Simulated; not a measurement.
**Field-gradient calculation, with input and output: CaB4O7**

The run: field-gradient calculation of CaB4O7 (24 atoms in the cell). Method and program: DFT, PBE, plane waves, PAW, no spin polarisation.

The structure derives from a Materials Project entry. Figures and captions count atoms from 1; the log counts them from 0 in places.

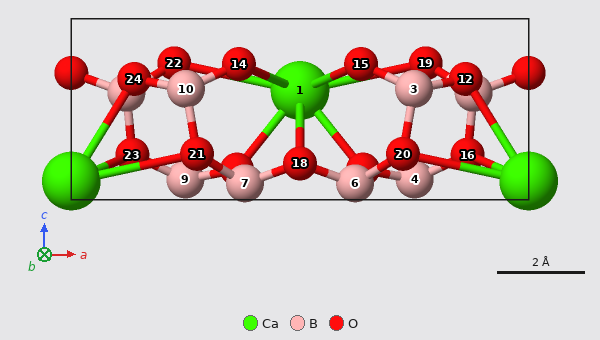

Figure 1. The structure as given in the input (ball-and-stick view of the cell of the calculation, along the b axis; atoms are numbered from 1 in the order of the input).

### Input file
```yaml
crystal:
  lattice:
    - [10.56207014, 0.0, 0.0]
    - [0.0, 4.35813659, 0.0]
    - [0.0, 0.0, 4.1832897]
  atoms:
    - { symbol: Ca, position: [0.5, 0.80011114, 0.604299] }
    - { symbol: Ca, position: [0.0, 0.19988886, 0.104299] }
    - { symbol: B, position: [0.74931888, 0.17822224, 0.61300158] }
    - { symbol: B, position: [0.75068112, 0.82177776, 0.11300158] }
    - { symbol: B, position: [0.87957254, 0.67338303, 0.59131069] }
    - { symbol: B, position: [0.62042746, 0.32661697, 0.09131069] }
    - { symbol: B, position: [0.37957254, 0.32661697, 0.09131069] }
    - { symbol: B, position: [0.12042746, 0.67338303, 0.59131069] }
    - { symbol: B, position: [0.24931888, 0.82177776, 0.11300158] }
    - { symbol: B, position: [0.25068112, 0.17822224, 0.61300158] }
    - { symbol: O, position: [0.36235908, 0.647925, 0.16774143] }
    - { symbol: O, position: [0.86235908, 0.352075, 0.66774143] }
    - { symbol: O, position: [0.63764092, 0.647925, 0.16774143] }
    - { symbol: O, position: [0.36647599, 0.27716682, 0.7501835] }
    - { symbol: O, position: [0.63352401, 0.27716682, 0.7501835] }
    - { symbol: O, position: [0.86647599, 0.72283318, 0.2501835] }
    - { symbol: O, position: [0.0, 0.78390583, 0.7009267] }
    - { symbol: O, position: [0.5, 0.21609417, 0.2009267] }
    - { symbol: O, position: [0.77483122, 0.86274116, 0.75404996] }
    - { symbol: O, position: [0.72516878, 0.13725884, 0.25404996] }
    - { symbol: O, position: [0.27483122, 0.13725884, 0.25404996] }
    - { symbol: O, position: [0.22516878, 0.86274116, 0.75404996] }
    - { symbol: O, position: [0.13352401, 0.72283318, 0.2501835] }
    - { symbol: O, position: [0.13764092, 0.352075, 0.66774143] }
kpoints:
  mp_grid: { grid: [2, 3, 3] }
scf:
  occupations: { method: fermi_dirac, width: 0.02 }
hamiltonian:
  xc: pbe
  pseudopotentials: { kind: paw }
output:
  forces: true
  stress: true
  populations: true
  efg:
    quadrupole_moments_barn: { Ca: -0.0408, B: 0.04059, O: -0.02558 }
    contact_densities: true
basis:
  ecutwfc: "350 eV"
```

Launched with:
```bash
dft run input.yaml --threads 1 --pin off --max-ram 2560MiB --backend cpu --events-out ev --progress --plain --runs-dir out
```

### The program's output
```
Warning: basis.ecutwfc = 350 eV is below the records' recommended 420 eV, and the density's cutoff is lower with it unless basis.ecutrho_ratio is high enough to keep the records' density cutoff: compare with a run at a higher cutoff
Engine: dft, aarch64-unknown-linux-gnu
Pseudopotentials: kind: paw
Pseudopotential: Ca, paw, valence charge 10, recommended cutoff 420 eV (normal), Ca.paw
Pseudopotential: B, paw, valence charge 3, recommended cutoff 420 eV (normal), B.paw
Pseudopotential: O, paw, valence charge 6, recommended cutoff 420 eV (normal), O.paw
Functional definition: PBE
  parameter kappa = 0.804
  parameter beta = 0.06672455060314922
  exchange = pbe_x(kappa = kappa, mu = beta*pi^2/3)
  correlation = pbe_c(beta = beta)
Crystal: 24 atoms, lattice volume = 192.561 Å³
Basis set: ecut = 350 eV, 2885 PW (Γ), exchange–correlation on 144×54×54 points (8 copies of the dense FFT grid, shifted against one another)
Bands: 88, of which v1, the nominal top of the filled ones, is band 64 counted from 1 (63 counted from 0)
Symmetry: 4 space group operations
Space group: Pmn21 (ITA 31), of the structure as read, at distance tolerance 5.8e-5 Å
k-points: 8 of 18 (time reversal used)
Non-local potential: Ca, projectors of the file, l = 0: 3, l = 1: 2, l = 2: 2
Non-local potential: B, projectors of the file, l = 0: 2, l = 1: 2, l = 2: 1
Non-local potential: O, projectors of the file, l = 0: 2, l = 1: 2, l = 2: 1
PAW form: soft (Blöchl's): semilocal exchange-correlation on the pseudo side does not see the compensation charge
PAW one-centre angular grid: Ca, 110 points (default); XC on 64 Gauss nodes
PAW one-centre angular grid: B, 110 points (default); XC on 64 Gauss nodes
PAW one-centre angular grid: O, 110 points (default); XC on 64 Gauss nodes
Initial density: superposition of atomic densities (neutral atoms: chi_scale 0, normalization atom), corrected by the library's trained network
Initial wavefunctions: pseudopotential atomic-orbital guess
Functional: x = pbe(κ = 0.804, μ = 0.2195149727645171), c = pbe(β = 0.06672455060314922)
SCF iter   1: F=—  HF=-12850.989476 eV  |F-HF|=—  |Δ(HF+E_count)|=         —  Δρ=6.54e-3  dr2=2.05e-2  ethr=1.77e-3  ⟨swp⟩=8.9  Hψ=3464  notcnv=0  defer=51
preconditioner: auto → Resta (q_TF=auto, 2.549 Å⁻¹)  ε∞=3.7  [insulator: Δε(μ)=6.579 eV  Ē_g=18.105 eV  σ=0.020 eV  W_gap=1.00  n_scr=56 (ndim 8)  ℏωp=29.8 eV  f_vac=0.000  D(μ)=0.00/eV (n_scr^D=0)  ε∞_Penn≈3.7]
SCF iter   2: F=—  HF=-12851.004097 eV  |F-HF|=—  |Δ(HF+E_count)|=   1.46e-2  Δρ=3.36e-3  dr2=6.45e-3  ethr=1.60e-5  ⟨swp⟩=2.1  Hψ=1377  notcnv=0  defer=128
SCF iter   3: F=—  HF=-12851.007991 eV  |F-HF|=—  |Δ(HF+E_count)|=   3.89e-3  Δρ=1.14e-3  dr2=6.21e-4  ethr=5.04e-6  ⟨swp⟩=2.0  Hψ=976  notcnv=0  defer=128
SCF iter   4: F=—  HF=-12851.008401 eV  |F-HF|=—  |Δ(HF+E_count)|=   4.09e-4  Δρ=1.59e-4  dr2=3.59e-5  ethr=4.86e-7  ⟨swp⟩=2.0  Hψ=992  notcnv=0  defer=128
SCF iter   5: F=—  HF=-12851.007679 eV  |F-HF|=—  |Δ(HF+E_count)|=   7.22e-4  Δρ=7.28e-5  dr2=8.09e-6  ethr=2.81e-8  ⟨swp⟩=2.0  Hψ=1071  notcnv=0  defer=128
SCF iter   6: F=—  HF=-12851.007681 eV  |F-HF|=—  |Δ(HF+E_count)|=   2.53e-6  Δρ=3.47e-5  dr2=1.80e-6  ethr=6.32e-9  ⟨swp⟩=2.0  Hψ=1040  notcnv=0  defer=128
SCF iter   7: F=—  HF=-12851.007681 eV  |F-HF|=—  |Δ(HF+E_count)|=   1.56e-7  Δρ=7.85e-6  dr2=1.01e-7  ethr=1.41e-9  ⟨swp⟩=2.0  Hψ=1070  notcnv=0  defer=128
SCF iter   8: F=-12851.007681 eV  HF=-12851.007681 eV  |F-HF|=1.66e-9  |Δ(HF+E_count)|=   4.76e-8  Δρ=1.29e-6  dr2=2.78e-9  ethr=7.81e-11  ⟨swp⟩=13.0  Hψ=3329  notcnv=0
SCF 1 converged in 8 iterations: F = -12851.007681 eV  dr2 = 2.78e-9
  greatest PAW one-centre occupation: 0.995 electrons in one spin orbital (limit 2), on the Ca atom at site 1 (counted from 0), in its partial waves of l = 0
SCF converged after 8 iterations
Free energy (F): -12851.007681 eV
Harris-Foulkes:  -12851.007681 eV  (|F-HF|=1.66e-9)
Internal energy: -12851.007681 eV  (E = F + TS)
E sigma→0 (E₀):  -12851.007681 eV
Fermi energy:    10.690660 eV
--- Per-component energies (eV) ---
  E_band       = -288.161383
  E_kinetic    = 3467.305472
  E_local      = -6084.394100  (includes V_loc(G=0)·N_el)
  E_nonlocal   = 878.795430
  E_hartree    = 2046.912361
  E_xc         = -1576.071592
  E_vxc        = -1981.775849  (∫ρ·V_xc dr)
  E_paw        = -4567.682383  (= ΣΔE_a)
  E_vpaw       = -661.963964  (= ΣTr[D̂ρ^β])
  E_aug_tail   = 0.047739  (compensation charges beyond the density's cutoff)
  E_ewald      = -7015.920606
  E_smearing   = -0.000000  (= −TS)
  E_closure    = 0.000000  (closes the sum)
  Σ components = -12851.007681   (vs F -12851.007681, Δ=0.00e0)
--- Forces (eV/Å), atoms counted from 1 ---
  atom   1  Ca     0.00000000     0.02954616    -0.08425386
  atom   2  Ca     0.00000000    -0.02954616    -0.08425386
  atom   3  B      0.00591070    -0.08170961    -0.00185880
  atom   4  B     -0.00591070     0.08170961    -0.00185880
  atom   5  B     -0.12564192     0.03344856    -0.00466113
  atom   6  B      0.12564192    -0.03344856    -0.00466113
  atom   7  B     -0.12564192    -0.03344856    -0.00466113
  atom   8  B      0.12564192     0.03344856    -0.00466113
  atom   9  B      0.00591070     0.08170961    -0.00185880
  atom  10  B     -0.00591070    -0.08170961    -0.00185880
  atom  11  O      0.22422906     0.09134653     0.10397377
  atom  12  O      0.22422906    -0.09134653     0.10397377
  atom  13  O     -0.22422906     0.09134653     0.10397377
  atom  14  O      0.23174153     0.04993426    -0.13748470
  atom  15  O     -0.23174153     0.04993426    -0.13748470
  atom  16  O      0.23174153    -0.04993426    -0.13748470
  atom  17  O      0.00000000     0.18744751     0.19388390
  atom  18  O      0.00000000    -0.18744751     0.19388390
  atom  19  O     -0.05201237    -0.07730734    -0.01478828
  atom  20  O      0.05201237     0.07730734    -0.01478828
  atom  21  O     -0.05201237     0.07730734    -0.01478828
  atom  22  O      0.05201237    -0.07730734    -0.01478828
  atom  23  O     -0.23174153    -0.04993426    -0.13748470
  atom  24  O     -0.22422906    -0.09134653     0.10397377
  max |Σ_I F_I| component: 1.65e-5 eV/Å
--- Stress (GPa, compression-positive) ---
        7.011414       0.000000       0.000000
        0.000000       6.517560       0.000000
        0.000000       0.000000       6.170199
  P = ⅓ Tr σ = 6.5664 GPa (65.664 kbar)
--- PAW observables at the nuclei: V_zz in 10²¹ V/m², potentials from the cell's mean, atoms counted from 1 ---
  atom   1  Ca V_zz =    +1.283201   η = 0.7382   by run symmetry: allowed   C_q = -1.2659 MHz
            electrostatic potential = -2215.556979 V   contact ρ = 41252.123479 e/Å³
  atom   2  Ca V_zz =    +1.283201   η = 0.7382   by run symmetry: allowed   C_q = -1.2659 MHz
            electrostatic potential = -2215.556979 V   contact ρ = 41252.123479 e/Å³
  atom   3  B  V_zz =    -0.880228   η = 0.8039   by run symmetry: allowed   C_q = -0.8639 MHz
            electrostatic potential = -323.382099 V   contact ρ = 485.651173 e/Å³
  atom   4  B  V_zz =    -0.880228   η = 0.8039   by run symmetry: allowed   C_q = -0.8639 MHz
            electrostatic potential = -323.382099 V   contact ρ = 485.651173 e/Å³
  atom   5  B  V_zz =    +0.844862   η = 0.2947   by run symmetry: allowed   C_q = +0.8292 MHz
            electrostatic potential = -323.785897 V   contact ρ = 485.643295 e/Å³
  atom   6  B  V_zz =    +0.844862   η = 0.2947   by run symmetry: allowed   C_q = +0.8292 MHz
            electrostatic potential = -323.785897 V   contact ρ = 485.643295 e/Å³
  atom   7  B  V_zz =    +0.844862   η = 0.2947   by run symmetry: allowed   C_q = +0.8292 MHz
            electrostatic potential = -323.785897 V   contact ρ = 485.643295 e/Å³
  atom   8  B  V_zz =    +0.844862   η = 0.2947   by run symmetry: allowed   C_q = +0.8292 MHz
            electrostatic potential = -323.785897 V   contact ρ = 485.643295 e/Å³
  atom   9  B  V_zz =    -0.880228   η = 0.8039   by run symmetry: allowed   C_q = -0.8639 MHz
            electrostatic potential = -323.382099 V   contact ρ = 485.651173 e/Å³
  atom  10  B  V_zz =    -0.880228   η = 0.8039   by run symmetry: allowed   C_q = -0.8639 MHz
            electrostatic potential = -323.382099 V   contact ρ = 485.651173 e/Å³
  atom  11  O  V_zz =    +8.788637   η = 0.5252   by run symmetry: allowed   C_q = -5.4360 MHz
            electrostatic potential = -623.124494 V   contact ρ = 2154.001040 e/Å³
  atom  12  O  V_zz =    +8.788637   η = 0.5252   by run symmetry: allowed   C_q = -5.4360 MHz
            electrostatic potential = -623.124494 V   contact ρ = 2154.001040 e/Å³
  atom  13  O  V_zz =    +8.788637   η = 0.5252   by run symmetry: allowed   C_q = -5.4360 MHz
            electrostatic potential = -623.124494 V   contact ρ = 2154.001040 e/Å³
  atom  14  O  V_zz =    +8.888526   η = 0.5019   by run symmetry: allowed   C_q = -5.4977 MHz
            electrostatic potential = -623.264189 V   contact ρ = 2154.166272 e/Å³
  atom  15  O  V_zz =    +8.888526   η = 0.5019   by run symmetry: allowed   C_q = -5.4977 MHz
            electrostatic potential = -623.264189 V   contact ρ = 2154.166272 e/Å³
  atom  16  O  V_zz =    +8.888526   η = 0.5019   by run symmetry: allowed   C_q = -5.4977 MHz
            electrostatic potential = -623.264189 V   contact ρ = 2154.166272 e/Å³
  atom  17  O  V_zz =    +9.720921   η = 0.7804   by run symmetry: allowed   C_q = -6.0126 MHz
            electrostatic potential = -623.513919 V   contact ρ = 2153.714812 e/Å³
  atom  18  O  V_zz =    +9.720921   η = 0.7804   by run symmetry: allowed   C_q = -6.0126 MHz
            electrostatic potential = -623.513919 V   contact ρ = 2153.714812 e/Å³
  atom  19  O  V_zz =   -11.360079   η = 0.1521   by run symmetry: allowed   C_q = +7.0265 MHz
            electrostatic potential = -622.033760 V   contact ρ = 2153.854214 e/Å³
  atom  20  O  V_zz =   -11.360079   η = 0.1521   by run symmetry: allowed   C_q = +7.0265 MHz
            electrostatic potential = -622.033760 V   contact ρ = 2153.854214 e/Å³
  atom  21  O  V_zz =   -11.360079   η = 0.1521   by run symmetry: allowed   C_q = +7.0265 MHz
            electrostatic potential = -622.033760 V   contact ρ = 2153.854214 e/Å³
  atom  22  O  V_zz =   -11.360079   η = 0.1521   by run symmetry: allowed   C_q = +7.0265 MHz
            electrostatic potential = -622.033760 V   contact ρ = 2153.854214 e/Å³
  atom  23  O  V_zz =    +8.888526   η = 0.5019   by run symmetry: allowed   C_q = -5.4977 MHz
            electrostatic potential = -623.264189 V   contact ρ = 2154.166272 e/Å³
  atom  24  O  V_zz =    +8.788637   η = 0.5252   by run symmetry: allowed   C_q = -5.4360 MHz
            electrostatic potential = -623.124494 V   contact ρ = 2154.001040 e/Å³
--- Band table (eV; the first three rows and the last of 8) ---
  k-point 0: bands = ["-30.9433", "-30.9432", "-14.0754", "-13.9931", "-12.4940", "-12.3183", "-12.0097", "-11.9947", "-11.9535", "-11.9274", "-11.9092", "-11.6154", "-11.0242", "-10.9837", "-10.8773", "-10.7866", "-10.5706", "-10.4192", "-10.1943", "-10.0331", "-9.9802", "-9.9175", "-1.9204", "-1.7982", "-1.5162", "-0.9508", "-0.5039", "-0.4783", "-0.1653", "-0.0440", "0.2836", "0.4927", "1.1955", "1.2304", "1.2920", "2.0585", "2.2147", "2.5635", "2.7771", "3.0705", "3.1475", "3.9097", "4.4412", "4.5499", "4.8602", "4.8784", "5.1031", "5.1885", "5.2349", "5.3182", "5.8198", "5.8484", "6.0052", "6.1312", "6.1739", "6.1894", "6.4451", "6.5162", "6.6134", "6.6520", "6.7772", "6.8209", "7.1553", "7.1621", "13.9513", "14.4120", "14.4914", "14.5075", "14.6638", "14.7216", "14.9490", "14.9638", "15.2965", "15.3923", "15.5346", "16.3656", "16.6963", "16.9565", "17.3832", "17.4876", "18.2653", "18.8851", "19.1204", "19.4260", "19.4728", "19.4790", "19.7065", "19.9727"]
  k-point 1: bands = ["-30.9412", "-30.9412", "-13.6529", "-13.4950", "-12.8279", "-12.2753", "-12.1301", "-12.1076", "-11.9633", "-11.9458", "-11.9187", "-11.8042", "-11.4466", "-11.0620", "-10.9631", "-10.6320", "-10.5214", "-10.3578", "-10.3446", "-10.2070", "-10.1429", "-10.0368", "-1.9118", "-1.4323", "-1.4310", "-1.4177", "-0.3152", "0.1505", "0.5205", "0.5310", "0.7305", "0.8511", "1.1682", "1.6059", "1.6764", "1.8725", "1.9665", "1.9859", "2.6547", "2.8631", "3.4546", "3.7865", "4.2697", "4.4355", "4.5599", "4.6865", "4.7887", "4.9747", "5.0969", "5.3186", "5.4202", "5.4986", "5.8575", "6.0658", "6.2007", "6.3912", "6.4847", "6.5236", "6.5249", "6.6241", "6.9981", "7.1005", "7.1898", "7.2987", "14.3301", "14.4732", "14.7565", "14.7869", "14.7884", "14.9753", "15.0461", "15.1192", "15.3154", "15.3335", "16.3556", "16.6482", "17.1274", "17.4656", "17.5955", "17.6153", "18.3987", "18.5545", "18.6208", "18.7501", "19.1788", "19.3786", "19.4899", "19.5279"]
  k-point 2: bands = ["-30.9420", "-30.9419", "-13.7667", "-13.6470", "-12.8074", "-12.1967", "-12.1926", "-12.1234", "-12.0011", "-11.9606", "-11.8952", "-11.7073", "-11.3731", "-11.1098", "-10.9134", "-10.7797", "-10.4469", "-10.3418", "-10.1736", "-10.0732", "-10.0706", "-9.9885", "-2.0322", "-1.8620", "-0.9867", "-0.4838", "-0.1308", "-0.0887", "-0.0046", "0.1094", "0.3213", "0.4465", "0.7907", "1.0377", "1.6235", "2.0824", "2.3678", "2.5973", "2.8256", "3.1629", "3.2362", "3.8511", "4.2689", "4.3174", "4.6016", "4.7085", "4.8137", "4.9509", "5.2427", "5.5039", "5.5489", "5.7076", "5.7860", "5.9550", "6.1915", "6.3684", "6.4058", "6.5068", "6.5756", "6.6390", "6.8930", "6.9813", "7.1441", "7.2323", "14.1712", "14.5419", "14.6192", "14.7497", "14.7609", "14.8334", "14.9999", "15.1020", "15.1150", "15.3534", "16.2318", "17.0416", "17.0747", "17.2736", "17.4820", "17.5673", "18.3075", "18.3754", "18.4923", "18.5307", "19.2911", "19.3096", "19.4920", "19.4986"]
  k-point 7: bands = ["-30.9400", "-30.9400", "-13.2619", "-13.2583", "-12.3973", "-12.3562", "-12.1974", "-12.1452", "-12.0588", "-12.0380", "-11.9074", "-11.8534", "-11.5664", "-11.5655", "-11.2062", "-11.0659", "-10.3982", "-10.3670", "-10.3462", "-10.2833", "-10.1236", "-10.0888", "-1.4632", "-1.4103", "-0.8578", "-0.7571", "-0.2881", "-0.1986", "0.2100", "0.4257", "1.0457", "1.0494", "1.3085", "1.3485", "1.9840", "2.0278", "2.3936", "2.4090", "2.7583", "2.7929", "3.3535", "3.4468", "3.9374", "3.9461", "4.4322", "4.6759", "4.8646", "5.0794", "5.2936", "5.3121", "5.6203", "5.6841", "5.7576", "5.7675", "5.9744", "6.0648", "6.3050", "6.3188", "6.5087", "6.6552", "6.8596", "7.0505", "7.3449", "7.3891", "14.2867", "14.3747", "14.6410", "14.6538", "14.7592", "14.8955", "14.9083", "15.0510", "15.2175", "15.2319", "16.8408", "16.9313", "17.2162", "17.3195", "17.5514", "17.5855", "18.0643", "18.2049", "18.6548", "18.7670", "18.9137", "19.0824", "19.4152", "19.5389"]
--- Löwdin populations: 24 sites ---
  site symbol       q [e]
     0     Ca      8.2228
     1     Ca      8.2228
     2      B      2.4469
     3      B      2.4469
     4      B      2.4579
     5      B      2.4579
     6      B      2.4579
     7      B      2.4579
     8      B      2.4469
     9      B      2.4469
    10      O      6.5453
    11      O      6.5453
    12      O      6.5453
    13      O      6.5336
    14      O      6.5336
    15      O      6.5336
    16      O      6.5381
    17      O      6.5381
    18      O      6.3634
    19      O      6.3634
    20      O      6.3634
    21      O      6.3634
    22      O      6.5336
    23      O      6.5453
  spilling = 0.008512 (of n_electrons = 128.000000)
```

### File populations.tsv
```
# site	symbol	l	j	q
# orbitals = lowdin
# n_electrons = 128.000000
# spilling = 0.008512
0	Ca	0_3S	-	1.984988
0	Ca	0_4S	-	0.251452
0	Ca	1_3P	-	5.986375
1	Ca	0_3S	-	1.984988
1	Ca	0_4S	-	0.251452
1	Ca	1_3P	-	5.986375
2	B	0_2S	-	0.591716
2	B	1_2P	-	1.855194
3	B	0_2S	-	0.591716
3	B	1_2P	-	1.855194
4	B	0_2S	-	0.589164
4	B	1_2P	-	1.868768
5	B	0_2S	-	0.589164
5	B	1_2P	-	1.868768
6	B	0_2S	-	0.589164
6	B	1_2P	-	1.868768
7	B	0_2S	-	0.589164
7	B	1_2P	-	1.868768
8	B	0_2S	-	0.591716
8	B	1_2P	-	1.855194
9	B	0_2S	-	0.591716
9	B	1_2P	-	1.855194
10	O	0_2S	-	1.537046
10	O	1_2P	-	5.008212
11	O	0_2S	-	1.537046
11	O	1_2P	-	5.008212
12	O	0_2S	-	1.537046
12	O	1_2P	-	5.008212
13	O	0_2S	-	1.535476
13	O	1_2P	-	4.998153
14	O	0_2S	-	1.535476
14	O	1_2P	-	4.998153
15	O	0_2S	-	1.535476
15	O	1_2P	-	4.998153
16	O	0_2S	-	1.529002
16	O	1_2P	-	5.009077
17	O	0_2S	-	1.529002
17	O	1_2P	-	5.009077
18	O	0_2S	-	1.502266
18	O	1_2P	-	4.861165
19	O	0_2S	-	1.502266
19	O	1_2P	-	4.861165
20	O	0_2S	-	1.502266
20	O	1_2P	-	4.861165
21	O	0_2S	-	1.502266
21	O	1_2P	-	4.861165
22	O	0_2S	-	1.535476
22	O	1_2P	-	4.998153
23	O	0_2S	-	1.537046
23	O	1_2P	-	5.008212
```

### Summary

| quantity | value |
| --- | --- |
| outcome | converged |
| space group (tolerance 0.01 Å) | Pmn2₁ (31) |
| electrons treated | 128 |
| free energy | −12851.0077 eV |
| Fermi energy | 10.691 eV |
| gap on the k-point mesh | 6.56 eV |
| pressure | 6.57 GPa |
| field gradient V_zz (10²¹ V/m²) | Ca 1.28, Ca 1.28, B −0.88, B −0.88, B 0.84, B 0.84, B 0.84, B 0.84 (the first 8 of 24 sites) |
| largest force (length of the vector) | 0.274 eV/Å |
| hardware | 1 thread of Arm Neoverse V1, 24 GiB of memory available, shared host |
| wall time | 21 s |
| peak memory | 0.42 GiB |

Settings chosen away from the usual ones: basis.ecutwfc = "350 eV", kpoints.mp_grid.grid = [2, 3, 3]. These settings are looser than, or depart from, a standard set-up, so the numbers are not reference values for this system. Warnings of the run: the cutoff is below the recommended one.
